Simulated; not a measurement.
# NaHF₂: a line through a two-coordinate scan

How does the energy of NaHF2 (R-3m, No. 166; 4 atoms in the cell) vary with lattice constant a (and b), at lattice constant c = 16.67 Å?

Method: DFT PBEsol+D3(BJ), scalar-relativistic, plane waves, PAW.

16 further runs of the same task are left out: 16 set aside as unsound or not needed.

## Step 1: The starting structure

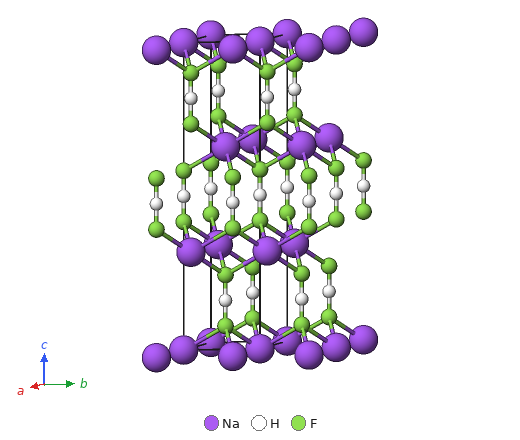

Start, viewed slightly off an axis; sodium purple, hydrogen white, fluorine green. 2×2×1 cells are drawn. Atoms on the faces are drawn again on the opposite ones. The cell drawn here is the conventional one.

As a file:

```
Na H F
1.0
     1.71388    0.98951    4.56915
    -1.71388    0.98951    4.56915
     0.00000   -1.97902    4.56915
Na H F
1 1 2
Direct
  0.00000 0.00000 0.00000
  0.50000 0.50000 0.50000
  0.41688 0.41688 0.41688
  0.58312 0.58312 0.58312
```

It is the result of an earlier relaxation at this level (volume 11.62 Å³/atom; gap on the mesh: 7.01 eV).

## Step 2: Plan of the line

The energy is mapped over the lattice constants a and c of the conventional cell.

- lattice constant a (and b): 7 values from 3.188 to 3.668 Å
- lattice constant c: 7 values from 10.75 to 16.67 Å

Nothing else is relaxed (fractional coordinates fixed). Energies count from the relaxed crystal. Points are written as (first, second).

## Step 3: The run at (3.188 Å, 16.67 Å)

File input.yaml:

```yaml
crystal:
  lattice:
    - [1.5939, 0.9202385941, 5.5561]
    - [-1.5939, 0.9202385941, 5.5561]
    - [0.0, -1.8404771881, 5.5561]
  atoms:
    - { symbol: Na, position: [0.0, 0.0, 0.0] }
    - { symbol: H, position: [0.5, 0.5, 0.5] }
    - { symbol: F, position: [0.4168825606, 0.4168825606, 0.4168825606] }
    - { symbol: F, position: [0.5831174394, 0.5831174394, 0.5831174394] }
basis:
  ecutwfc: 520.0
kpoints:
  mp_grid: { grid: [9, 9, 9] }
hamiltonian:
  xc: pbesol
  pseudopotentials: { kind: paw }
  dispersion: d3bj
scf:
  occupations: { method: gaussian, width: 0.05 }
output:
  forces: true
  stress: true
  eigenvalues: true
```

Command:

```sh
> dft run input.yaml --threads 1 --pin off --max-ram 2048MiB --backend cpu --events-out ev --progress --plain --runs-dir out
```

What it wrote, cut to the lines that bear on the results:

```text
Warning: RAYON_NUM_THREADS=1 ignored (pool sized by the plan → 1); use --threads N
[...]
Pseudopotentials: kind: paw
Pseudopotential: Na, paw, valence charge 9, recommended cutoff 420 eV (normal), Na.paw
Pseudopotential: H, paw, valence charge 1, recommended cutoff 420 eV (normal), H.paw
Pseudopotential: F, paw, valence charge 7, recommended cutoff 420 eV (normal), F.paw
Functional definition: PBEsol
[...]
Crystal: 4 atoms, lattice volume = 48.897 Å³
Basis set: ecut = 520 eV, 1305 PW (Γ), FFT grids on a1−a3, a2−a3, a3, exchange–correlation on 48×48×90 points (8 copies of the dense FFT grid, shifted against one another)
Bands: 16, of which v1, the nominal top of the filled ones, is band 12 counted from 1 (11 counted from 0)
Symmetry: 12 space group operations
Space group: R-3m (ITA 166), of the structure as read, at distance tolerance 3.7e-5 Å
k-points: 85 of 729
[...]
SCF iter   1: F=—  HF=-3095.034992 eV  |F-HF|=—  |Δ(HF+E_count)|=         —  Δρ=9.61e-3  dr2=2.82e-2  ethr=1.77e-3  ⟨swp⟩=5.9  Hψ=6960  notcnv=0
[...]
SCF iter   6: F=-3095.026998 eV  HF=-3095.026998 eV  |F-HF|=7.81e-8  |Δ(HF+E_count)|=   9.41e-7  Δρ=7.14e-6  dr2=1.80e-8  ethr=4.17e-10  ⟨swp⟩=5.8  Hψ=6255  notcnv=0
[...]
SCF converged after 6 iterations
Free energy (F): -3095.026998 eV
[...]
E sigma→0 (E₀):  -3095.026998 eV
Fermi energy:    1.095750 eV
[...]
--- Forces (eV/Å), atoms counted from 1 ---
  atom   1  Na    -0.00000000     0.00000000    -0.00000000
  atom   2  H      0.00000000    -0.00000000     0.00000000
  atom   3  F      0.00000000     0.00000000     2.48846744
  atom   4  F     -0.00000000    -0.00000000    -2.48846744
[...]
--- Stress (GPa, compression-positive) ---
        1.960953       0.000000      -0.000000
        0.000000       1.960953      -0.000000
       -0.000000      -0.000000     -32.848425
  P = ⅓ Tr σ = -9.6422 GPa (-96.422 kbar)
--- Band table (eV; the first three rows and the last of 85) ---
  k-point 0: bands = ["-48.4172", "-21.3179", "-21.3130", "-20.4752", "-20.4752", "-20.0281", "-5.7113", "-2.5337", "-1.7922", "-1.7922", "-1.7594", "-1.7594", "3.8497", "9.2476", "10.3658", "12.2764"]
[...]
```

Wall time 7.7 s (1 thread of Arm Neoverse N1, shared host); peak memory 0.35 GiB.

That is 294 meV/atom from the zero.

## Step 4: The run at (3.268 Å, 16.67 Å)

input.yaml: that of step 3 with these lines changed.

```diff
@@ -2,5 +2,5 @@
   lattice:
-    - [1.5939, 0.9202385941, 5.5561]
-    - [-1.5939, 0.9202385941, 5.5561]
-    - [0.0, -1.8404771881, 5.5561]
+    - [1.6339, 0.9433326048, 5.5561]
+    - [-1.6339, 0.9433326048, 5.5561]
+    - [0.0, -1.8866652097, 5.5561]
   atoms:
```

Command:

```sh
> dft run input.yaml --threads 1 --pin off --max-ram 2048MiB --backend cpu --events-out ev --progress --plain --runs-dir out
```

What it wrote, cut to the lines that bear on the results:

```text
Warning: RAYON_NUM_THREADS=1 ignored (pool sized by the plan → 1); use --threads N
[...]
Pseudopotentials: kind: paw
Pseudopotential: Na, paw, valence charge 9, recommended cutoff 420 eV (normal), Na.paw
Pseudopotential: H, paw, valence charge 1, recommended cutoff 420 eV (normal), H.paw
Pseudopotential: F, paw, valence charge 7, recommended cutoff 420 eV (normal), F.paw
Functional definition: PBEsol
[...]
Crystal: 4 atoms, lattice volume = 51.382 Å³
Basis set: ecut = 520 eV, 1371 PW (Γ), FFT grids on a1−a3, a2−a3, a3, exchange–correlation on 50×50×90 points (8 copies of the dense FFT grid, shifted against one another)
Bands: 16, of which v1, the nominal top of the filled ones, is band 12 counted from 1 (11 counted from 0)
Symmetry: 12 space group operations
Space group: R-3m (ITA 166), of the structure as read, at distance tolerance 3.7e-5 Å
k-points: 85 of 729
[...]
SCF iter   6: F=-3095.045433 eV  HF=-3095.045433 eV  |F-HF|=7.17e-8  |Δ(HF+E_count)|=   8.48e-7  Δρ=6.63e-6  dr2=1.55e-8  ethr=4.17e-10  ⟨swp⟩=5.9  Hψ=6242  notcnv=0
[...]
SCF converged after 6 iterations
Free energy (F): -3095.045433 eV
[...]
E sigma→0 (E₀):  -3095.045433 eV
Fermi energy:    0.764538 eV
[...]
--- Forces (eV/Å), atoms counted from 1 ---
  atom   1  Na     0.00000000     0.00000000    -0.00000000
  atom   2  H      0.00000000     0.00000000    -0.00000000
  atom   3  F      0.00000000    -0.00000000     2.43027383
  atom   4  F     -0.00000000     0.00000000    -2.43027383
[...]
--- Stress (GPa, compression-positive) ---
        0.479847       0.000000      -0.000000
        0.000000       0.479847       0.000000
       -0.000000       0.000000     -31.725547
  P = ⅓ Tr σ = -10.2553 GPa (-102.553 kbar)
--- Band table (eV; the first three rows and the last of 85) ---
  k-point 0: bands = ["-48.7978", "-21.5564", "-21.5475", "-20.8617", "-20.8617", "-20.4372", "-5.9177", "-2.7897", "-2.1356", "-2.1356", "-2.0941", "-2.0941", "3.5240", "8.8496", "9.8438", "11.7594"]
[...]
```

Run time: 8.3 s. Hardware: 1 thread of Arm Neoverse N1, shared host; peak memory 0.35 GiB.

That is 289 meV/atom from the zero.

## Step 5: The run at (3.348 Å, 16.67 Å)

input.yaml: that of step 4 with these lines changed.

```diff
@@ -2,5 +2,5 @@
   lattice:
-    - [1.6339, 0.9433326048, 5.5561]
-    - [-1.6339, 0.9433326048, 5.5561]
-    - [0.0, -1.8866652097, 5.5561]
+    - [1.6739, 0.9664266156, 5.5561]
+    - [-1.6739, 0.9664266156, 5.5561]
+    - [0.0, -1.9328532312, 5.5561]
   atoms:
```

Command:

```sh
> dft run input.yaml --threads 1 --pin off --max-ram 2048MiB --backend cpu --events-out ev --progress --plain --runs-dir out
```

What it wrote, cut to the lines that bear on the results:

```text
Warning: RAYON_NUM_THREADS=1 ignored (pool sized by the plan → 1); use --threads N
[...]
Pseudopotentials: kind: paw
Pseudopotential: Na, paw, valence charge 9, recommended cutoff 420 eV (normal), Na.paw
Pseudopotential: H, paw, valence charge 1, recommended cutoff 420 eV (normal), H.paw
Pseudopotential: F, paw, valence charge 7, recommended cutoff 420 eV (normal), F.paw
Functional definition: PBEsol
[...]
Crystal: 4 atoms, lattice volume = 53.929 Å³
Basis set: ecut = 520 eV, 1455 PW (Γ), FFT grids on a1−a3, a2−a3, a3, exchange–correlation on 50×50×90 points (8 copies of the dense FFT grid, shifted against one another)
Bands: 16, of which v1, the nominal top of the filled ones, is band 12 counted from 1 (11 counted from 0)
Symmetry: 12 space group operations
Space group: R-3m (ITA 166), of the structure as read, at distance tolerance 3.8e-5 Å
k-points: 85 of 729
[...]
SCF iter   6: F=-3095.043394 eV  HF=-3095.043394 eV  |F-HF|=6.49e-8  |Δ(HF+E_count)|=   7.26e-7  Δρ=6.22e-6  dr2=1.33e-8  ethr=4.17e-10  ⟨swp⟩=5.8  Hψ=6243  notcnv=0
[...]
SCF converged after 6 iterations
Free energy (F): -3095.043394 eV
[...]
E sigma→0 (E₀):  -3095.043394 eV
Fermi energy:    0.462667 eV
[...]
--- Forces (eV/Å), atoms counted from 1 ---
  atom   1  Na    -0.00000000     0.00000000     0.00000000
  atom   2  H     -0.00000000     0.00000000    -0.00000000
  atom   3  F      0.00000000     0.00000000     2.38846634
  atom   4  F     -0.00000000    -0.00000000    -2.38846634
[...]
--- Stress (GPa, compression-positive) ---
       -0.685458       0.000000      -0.000000
        0.000000      -0.685458      -0.000000
       -0.000000      -0.000000     -30.550500
  P = ⅓ Tr σ = -10.6405 GPa (-106.405 kbar)
--- Band table (eV; the first three rows and the last of 85) ---
  k-point 0: bands = ["-49.1638", "-21.7789", "-21.7694", "-21.2312", "-21.2312", "-20.8170", "-6.1062", "-3.0231", "-2.4442", "-2.4442", "-2.3941", "-2.3941", "3.2223", "8.4863", "9.3725", "11.2844"]
[...]
```

Run time: 8.7 s. Hardware: 1 thread of Arm Neoverse N1, shared host; peak memory 0.35 GiB.

On the map this point reads 290 meV/atom.

## Step 6: Point (3.428 Å, 16.67 Å)

input.yaml: that of step 5 with these lines changed.

```diff
@@ -2,5 +2,5 @@
   lattice:
-    - [1.6739, 0.9664266156, 5.5561]
-    - [-1.6739, 0.9664266156, 5.5561]
-    - [0.0, -1.9328532312, 5.5561]
+    - [1.7138837399, 0.9895112386, 5.5561]
+    - [-1.7138837399, 0.9895112386, 5.5561]
+    - [0.0, -1.9790224772, 5.5561]
   atoms:
```

Command:

```sh
> dft run input.yaml --threads 1 --pin off --max-ram 2048MiB --backend cpu --events-out ev --progress --plain --runs-dir out
```

What it wrote, cut to the lines that bear on the results:

```text
[...]
SCF converged after 6 iterations
Free energy (F): -3095.024490 eV
[...]
E sigma→0 (E₀):  -3095.024490 eV
Fermi energy:    0.187379 eV
[...]
--- Forces (eV/Å), atoms counted from 1 ---
  atom   1  Na    -0.00000000     0.00000000     0.00000000
  atom   2  H     -0.00000000     0.00000000     0.00000000
  atom   3  F      0.00000000     0.00000000     2.36027879
  atom   4  F      0.00000000    -0.00000000    -2.36027879
[...]
--- Stress (GPa, compression-positive) ---
       -1.597210       0.000000      -0.000000
        0.000000      -1.597210      -0.000000
       -0.000000      -0.000000     -29.353395
  P = ⅓ Tr σ = -10.8493 GPa (-108.493 kbar)
--- Band table (eV; the first three rows and the last of 85) ---
  k-point 0: bands = ["-49.5157", "-21.9879", "-21.9820", "-21.5848", "-21.5848", "-21.1651", "-6.2783", "-3.2358", "-2.7218", "-2.7218", "-2.6632", "-2.6632", "2.9430", "8.1540", "8.9461", "10.8469"]
[...]
```

Run time: 8.9 s. Hardware: 1 thread of Arm Neoverse N1, shared host; peak memory 0.36 GiB.

That is 294 meV/atom from the zero.

(Continued in part 2 of 2.)
